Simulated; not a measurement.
**Ta₂Si: single-point calculation**

Ta₂Si (slab, 12 atoms in the cell), computed with DFT, PBEsol, plane waves, PAW, no spin polarisation.

The structure derives from a Materials Project entry. Figures and captions count atoms from 1; the log counts them from 0 in places.

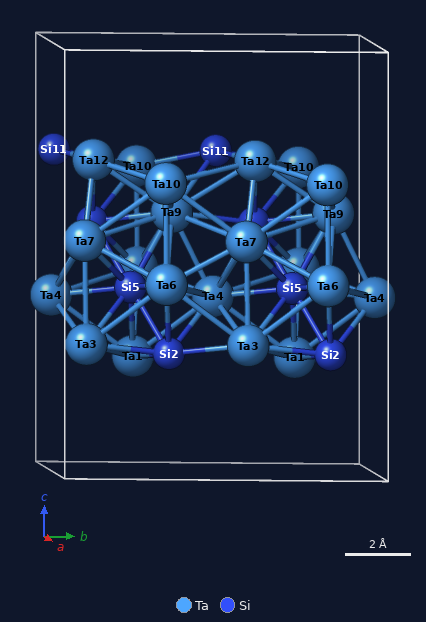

Figure 1. The structure (ball-and-stick view of the 1 × 2 repeat of the cell, with the vacuum cut short, seen slightly off an axis; atoms are numbered from 1 in the order of the input).

## Input
```yaml
crystal:
  lattice:
    - [5.0179442188, 0.0, 0.0]
    - [1.2654371026, 4.8557628775, 0.0]
    - [0.0, 0.0, 23.5192607581]
  atoms:
    - { symbol: Ta, position: [0.232924513, 0.5590569008, 0.3614059169] }
    - { symbol: Si, position: [0.6979085692, 0.6979085692, 0.3758019314] }
    - { symbol: Ta, position: [0.8367602375, 0.1628926253, 0.3901979458] }
    - { symbol: Ta, position: [0.3576626136, 0.0315302258, 0.4442046294] }
    - { symbol: Si, position: [0.4965142819, 0.4965142819, 0.4586006438] }
    - { symbol: Ta, position: [0.9614983381, 0.6353659503, 0.4729966582] }
    - { symbol: Ta, position: [0.8308679396, 0.1532152176, 0.52723746] }
    - { symbol: Si, position: [0.2896863882, 0.2971318086, 0.5403377395] }
    - { symbol: Ta, position: [0.4413730479, 0.7615097485, 0.5569530101] }
    - { symbol: Ta, position: [0.9564651845, 0.6318524223, 0.6065544938] }
    - { symbol: Si, position: [0.1085498532, 0.0940708132, 0.6313428157] }
    - { symbol: Ta, position: [0.5808060841, 0.2525183717, 0.6284893] }
  symmetry: { detect: false }
basis:
  ecutwfc: 420
kpoints:
  mp_grid: { grid: [6, 6, 1] }
hamiltonian:
  xc: pbesol
scf:
  occupations: { method: cold, width: 0.3 }
output:
  forces: true
  eigenvalues: true
efield:
  axis: 3
  dipole_correction: true
  ramp_width: 0.04
```

Run on 2 threads of Intel Xeon @ 2.70GHz, 189 GiB of memory available, shared host.

Command:
```bash
dft run input.yaml --threads 2 --pin off --max-ram 5120MiB --backend cpu --events-out ev --progress --plain --runs-dir out
```

## Log
```
Engine: dft, x86_64-unknown-linux-gnu
Pseudopotentials: kind: paw
Pseudopotential: Ta, paw, valence charge 13, recommended cutoff 420 eV (normal), Ta.paw
Pseudopotential: Si, paw, valence charge 4, recommended cutoff 420 eV (normal), Si.paw
Functional definition: PBEsol
  exchange = pbesol_x
  correlation = pbesol_c
Crystal: 12 atoms, lattice volume = 573.069 Å³
Basis set: ecut = 420 eV, 11253 PW (Γ), exchange–correlation on 72×72×320 points (8 copies of the dense FFT grid, shifted against one another)
Bands: 72, of which v1, the nominal top of the filled ones, is band 60 counted from 1 (59 counted from 0)
Symmetry: 1 space group operations
k-points: 20 of 36 (time reversal used)
Non-local potential: Ta, projectors of the file, l = 0: 3, l = 1: 2, l = 2: 2, l = 3: 1
Non-local potential: Si, projectors of the file, l = 0: 2, l = 1: 2, l = 2: 2
PAW form: soft (Blöchl's): semilocal exchange-correlation on the pseudo side does not see the compensation charge
PAW frozen core: Ta, regenerated for the run's functional, and the local potential with it (the file was generated under x = pbe(κ = 0.804, μ = 0.2195149727645171), c = pbe(β = 0.06672455060314922))
PAW frozen core: Si, regenerated for the run's functional, and the local potential with it (the file was generated under x = pbe(κ = 0.804, μ = 0.2195149727645171), c = pbe(β = 0.06672455060314922))
PAW one-centre angular grid: Ta, 590 points (default); XC on 64 Gauss nodes
PAW one-centre angular grid: Si, 110 points (default); XC on 64 Gauss nodes
Initial density: superposition of atomic densities (neutral atoms: chi_scale 0, normalization atom), corrected by the library's trained network
Initial wavefunctions: pseudopotential atomic-orbital guess
Functional: x = pbesol(κ = 0.804, μ = 0.12345679012345678), c = pbesol(β = 0.046)
SCF iter   1: F=—  HF=-80936.060764 eV  |F-HF|=—  |Δ(HF+E_count)|=         —  Δρ=3.88e-3  dr2=1.79e-1  ethr=1.77e-3  p=-0.025 e·Å  D=-8.02e-3 V/Å  ΔV_dip=0.19 eV  dr2_dipole=5.43e-3  V_vac-E_F(+/−)=4.39/4.20 eV  ⟨swp⟩=9.3  Hψ=7500  notcnv=0
efield: sawtooth ramp at fractional position 0.9764 (placed from the atoms, in the widest stretch of the axis that holds none; the zero of the levels goes with the place), width 0.0400; the density the first Hamiltonian is built on has a dipole p = -0.025 e·Å; the dipole correction subtracts the counter field D = -8.02e-3 V/Å, which shifts the + side's vacuum level by +0.19 eV against the − side's; the planar-averaged density in the ramp window peaks in size at 4.9e-6 e/Å³
preconditioner: auto → LDOS  [metal: Δε(μ)=0.032 eV  Ē_g=4.621 eV  σ=0.300 eV  W_gap=0.08  n_scr=94 (ndim 8)  ℏωp=11.6 eV  f_vac=0.571  D(μ)=10.57/eV (n_scr^D=62)  β→1.0]
SCF iter   2: F=—  HF=-80936.039598 eV  |F-HF|=—  |Δ(HF+E_count)|=   2.12e-2  S|Δr|=    0.00e0  Δρ=1.53e-3  dr2=1.93e-2  ethr=1.49e-4  p=-0.030 e·Å  D=-9.49e-3 V/Å  ΔV_dip=0.22 eV  dr2_dipole=7.50e-5  V_vac-E_F(+/−)=4.17/3.94 eV  ⟨swp⟩=2.0  Hψ=2177  notcnv=0
SCF iter   3: F=—  HF=-80936.039425 eV  |F-HF|=—  |Δ(HF+E_count)|=   1.74e-4  S|Δr|=    0.00e0  Δρ=4.72e-4  dr2=4.55e-3  ethr=1.60e-5  p=-0.030 e·Å  D=-9.49e-3 V/Å  ΔV_dip=0.22 eV  dr2_dipole=1.66e-4  V_vac-E_F(+/−)=4.16/3.93 eV  ⟨swp⟩=2.0  Hψ=2481  notcnv=0
SCF iter   4: F=—  HF=-80936.039106 eV  |F-HF|=—  |Δ(HF+E_count)|=   3.19e-4  S|Δr|=    0.00e0  Δρ=2.03e-4  dr2=5.53e-4  ethr=3.79e-6  p=-0.032 e·Å  D=-9.96e-3 V/Å  ΔV_dip=0.23 eV  dr2_dipole=8.41e-6  V_vac-E_F(+/−)=4.12/3.89 eV  ⟨swp⟩=2.0  Hψ=2483  notcnv=0
SCF iter   5: F=—  HF=-80936.039050 eV  |F-HF|=—  |Δ(HF+E_count)|=   5.60e-5  S|Δr|=    0.00e0  Δρ=5.07e-5  dr2=6.06e-5  ethr=4.61e-7  p=-0.032 e·Å  D=-1.02e-2 V/Å  ΔV_dip=0.24 eV  dr2_dipole=8.38e-7  V_vac-E_F(+/−)=4.11/3.87 eV  ⟨swp⟩=3.0  Hψ=3133  notcnv=0
SCF iter   6: F=—  HF=-80936.039147 eV  |F-HF|=—  |Δ(HF+E_count)|=   9.69e-5  S|Δr|=    0.00e0  Δρ=1.90e-5  dr2=7.64e-6  ethr=5.05e-8  p=-0.033 e·Å  D=-1.04e-2 V/Å  ΔV_dip=0.24 eV  dr2_dipole=1.77e-7  V_vac-E_F(+/−)=4.10/3.86 eV  ⟨swp⟩=2.0  Hψ=1972  notcnv=0
SCF iter   7: F=—  HF=-80936.039148 eV  |F-HF|=—  |Δ(HF+E_count)|=   1.35e-6  S|Δr|=    0.00e0  Δρ=6.90e-6  dr2=7.46e-7  ethr=6.37e-9  p=-0.033 e·Å  D=-1.04e-2 V/Å  ΔV_dip=0.25 eV  dr2_dipole=3.00e-9  V_vac-E_F(+/−)=4.10/3.85 eV  ⟨swp⟩=2.2  Hψ=2035  notcnv=0
SCF iter   8: F=—  HF=-80936.039149 eV  |F-HF|=—  |Δ(HF+E_count)|=   4.54e-7  S|Δr|=    0.00e0  Δρ=2.84e-6  dr2=1.09e-7  ethr=8.33e-11  p=-0.033 e·Å  D=-1.05e-2 V/Å  ΔV_dip=0.25 eV  dr2_dipole=2.51e-9  V_vac-E_F(+/−)=4.10/3.85 eV  ⟨swp⟩=18.3  Hψ=8045  notcnv=0
SCF iter   9: F=-80936.039149 eV  HF=-80936.039149 eV  |F-HF|=1.98e-8  |Δ(HF+E_count)|=   6.52e-8  S|Δr|=    0.00e0  Δρ=8.74e-7  dr2=8.59e-9  ethr=8.33e-11  p=-0.033 e·Å  D=-1.05e-2 V/Å  ΔV_dip=0.25 eV  dr2_dipole=3.62e-12  V_vac-E_F(+/−)=4.10/3.85 eV  ⟨swp⟩=5.1  Hψ=5540  notcnv=0
SCF 1 converged in 9 iterations: F = -80936.039149 eV  dr2 = 8.59e-9
  greatest PAW one-centre occupation: 1.000 electrons in one spin orbital (limit 2), on the Ta atom at site 3 (counted from 0), in its partial waves of l = 0
SCF converged after 9 iterations
Stability not checked: this state was not tested for a lower state beside it, because cold or Methfessel-Paxton smearing, or corrected tetrahedra, fill the levels in a way that the test cannot read (fill_not_monotonic; see scf.lower_state_search)
Free energy (F): -80936.039149 eV
Harris-Foulkes:  -80936.039149 eV  (|F-HF|=1.98e-8)
Internal energy: -80936.012716 eV  (E = F + TS)
E sigma→0 (E₀):  -80936.030338 eV
Entropy (-TS):   -0.026432 eV (-2.203 meV/atom)
Fermi energy:    3.250796 eV
Dipole field:    D = -0.010492 V/Å  (p = -0.033227 e·Å, saw-weighted, corrected)
Work function:   Φ+ = 4.1000 eV   Φ− = 3.8532 eV
Levels:          The Fermi level and band energies are counted from a zero that moves with the ramp; work functions are not
--- Per-component energies (eV) ---
  E_band       = -2528.078760
  E_kinetic    = 3089.689325
  E_local      = -100780.383281  (includes V_loc(G=0)·N_el)
  E_nonlocal   = 240.276445
  E_hartree    = 48833.978876
  E_xc         = -1953.136635
  E_vxc        = -1815.602846  (∫ρ·V_xc dr)
  E_paw        = -68175.026615  (= ΣΔE_a)
  E_vpaw       = -930.082814  (= ΣTr[D̂ρ^β])
  E_aug_tail   = 0.001116  (compensation charges beyond the density's cutoff)
  E_efield     = 0.000174  (sawtooth field / dipole correction)
  E_vefield    = 0.075343  (∫n·V_field dr)
  E_ewald      = 37806.752464
  E_core_change = 1.835414  (= ΣΔE_core)
  E_smearing   = -0.026432  (= −TS)
  E_closure    = -0.000000  (closes the sum)
  Σ components = -80936.039149   (vs F -80936.039149, Δ=0.00e0)
--- Forces (eV/Å), atoms counted from 1 ---
  atom   1  Ta    -0.62946146    -0.22694571     2.36925492
  atom   2  Si     0.14586548     0.07132961    -1.25156061
  atom   3  Ta     0.37291267     0.15408309     0.50138917
  atom   4  Ta    -0.34111744     0.18461071    -0.95152775
  atom   5  Si     0.15259878    -0.12462380    -0.24097328
  atom   6  Ta     0.31341999     0.00050513    -0.41516014
  atom   7  Ta     0.02945473    -0.00952855    -0.02676344
  atom   8  Si    -0.00002559    -0.03104926    -0.02765021
  atom   9  Ta    -0.01579800    -0.02265470     0.06421038
  atom  10  Ta    -0.01658320     0.01604504    -0.05417421
  atom  11  Si     0.01626250     0.00492953     0.00098360
  atom  12  Ta    -0.02753182    -0.01669967     0.03193820
  max |Σ_I F_I| component: 3.34e-5 eV/Å
--- Band table (eV; the first three rows and the last of 20) ---
  k-point 0: bands = ["-64.9476", "-64.5885", "-64.4918", "-64.4633", "-64.3732", "-64.3550", "-64.3450", "-64.2637", "-31.6539", "-31.3786", "-31.3740", "-31.3652", "-31.2462", "-31.2336", "-31.2025", "-31.1791", "-31.1379", "-31.1028", "-31.0635", "-31.0423", "-31.0198", "-30.9885", "-30.9602", "-30.9455", "-30.9015", "-30.8169", "-30.8019", "-30.6859", "-30.5902", "-30.5541", "-30.5001", "-30.4643", "-8.1637", "-6.6774", "-5.0967", "-4.1038", "-1.6556", "-1.6151", "-1.1205", "-0.7202", "-0.6524", "-0.4770", "-0.1404", "0.1963", "0.6305", "0.7188", "0.8491", "0.9527", "1.1023", "1.1951", "1.2452", "1.3783", "1.5451", "1.8060", "2.0908", "2.3086", "2.4867", "2.8564", "3.1342", "3.3153", "3.5263", "3.5806", "3.9691", "4.0546", "4.2360", "4.6448", "4.6660", "4.8668", "5.1130", "5.1972", "5.3221", "5.4128"]
  k-point 1: bands = ["-64.9476", "-64.5885", "-64.4904", "-64.4644", "-64.3718", "-64.3554", "-64.3450", "-64.2650", "-31.6565", "-31.3818", "-31.3708", "-31.3657", "-31.2596", "-31.2313", "-31.1913", "-31.1723", "-31.1276", "-31.0988", "-31.0701", "-31.0512", "-31.0250", "-30.9735", "-30.9596", "-30.9310", "-30.9086", "-30.8311", "-30.7996", "-30.6812", "-30.5930", "-30.5688", "-30.5057", "-30.4576", "-7.9972", "-6.5669", "-5.0562", "-4.0183", "-2.2477", "-1.7794", "-1.1900", "-0.8744", "-0.6157", "-0.2250", "0.0236", "0.1955", "0.4691", "0.7991", "0.8742", "0.9723", "1.0238", "1.1985", "1.2489", "1.3207", "1.4120", "1.9667", "2.0646", "2.3179", "2.4731", "2.9806", "3.0344", "3.3365", "3.4691", "3.6173", "3.8044", "4.1693", "4.2608", "4.4372", "4.4648", "4.7052", "5.0204", "5.2098", "5.4146", "5.4976"]
  k-point 2: bands = ["-64.9475", "-64.5885", "-64.4872", "-64.4672", "-64.3687", "-64.3564", "-64.3450", "-64.2676", "-31.6615", "-31.3962", "-31.3747", "-31.3494", "-31.2681", "-31.2295", "-31.1823", "-31.1659", "-31.1149", "-31.0989", "-31.0668", "-31.0402", "-31.0266", "-30.9670", "-30.9472", "-30.9345", "-30.9010", "-30.8584", "-30.8093", "-30.6691", "-30.6089", "-30.5884", "-30.5076", "-30.4523", "-7.5840", "-6.3644", "-5.0153", "-3.8058", "-2.9942", "-1.9926", "-1.3596", "-1.0704", "-0.8101", "-0.3051", "-0.0483", "0.1572", "0.4035", "0.5182", "0.7864", "0.9164", "1.0785", "1.2647", "1.3696", "1.5434", "1.6454", "1.9373", "2.2283", "2.4016", "2.4449", "2.9629", "3.0726", "3.1740", "3.4484", "3.5469", "3.8488", "3.9469", "4.1881", "4.4249", "4.5200", "4.8099", "4.8763", "5.1081", "5.3443", "5.6543"]
  k-point 19: bands = ["-64.9474", "-64.5864", "-64.4769", "-64.4714", "-64.3676", "-64.3595", "-64.3498", "-64.2693", "-31.6634", "-31.4150", "-31.3950", "-31.3731", "-31.2814", "-31.2648", "-31.2015", "-31.1767", "-31.1179", "-31.0829", "-31.0563", "-31.0076", "-30.9872", "-30.9578", "-30.9068", "-30.8737", "-30.8580", "-30.8145", "-30.7585", "-30.7210", "-30.6746", "-30.6199", "-30.5680", "-30.4523", "-6.6348", "-6.0702", "-4.9942", "-3.3225", "-2.5547", "-2.4766", "-2.2884", "-1.7986", "-1.0676", "-0.9085", "-0.3474", "-0.3202", "0.1336", "0.6877", "0.7665", "1.2247", "1.3232", "1.4047", "1.5812", "1.7404", "1.9512", "2.0540", "2.1674", "2.4739", "2.5356", "2.6810", "2.9295", "3.1218", "3.3016", "3.6039", "3.7835", "3.8434", "4.1049", "4.3159", "4.3483", "4.5407", "4.6251", "4.8254", "4.9955", "5.2626"]
```

## Summary

| quantity | value |
| --- | --- |
| outcome | converged |
| electrons treated | 120 |
| free energy | −80936.0391 eV |
| Fermi energy | 3.251 eV |
| gap on the k-point mesh | none (metallic) |
| largest force (length of the vector) | 2.462 eV/Å |
| wall time | 61 s (CPU time 2 min) |
| peak memory | 1.1 GiB |

## Remarks

Settings chosen away from the usual ones: scf.occupations.method set to cold (from gaussian); scf.occupations.width set to 0.3 (from 0.1); crystal.symmetry set to {"detect": false}. These settings are looser than, or depart from, a standard set-up, so the numbers are not reference values for this system. Spin–orbit coupling is left out, which matters for Ta.
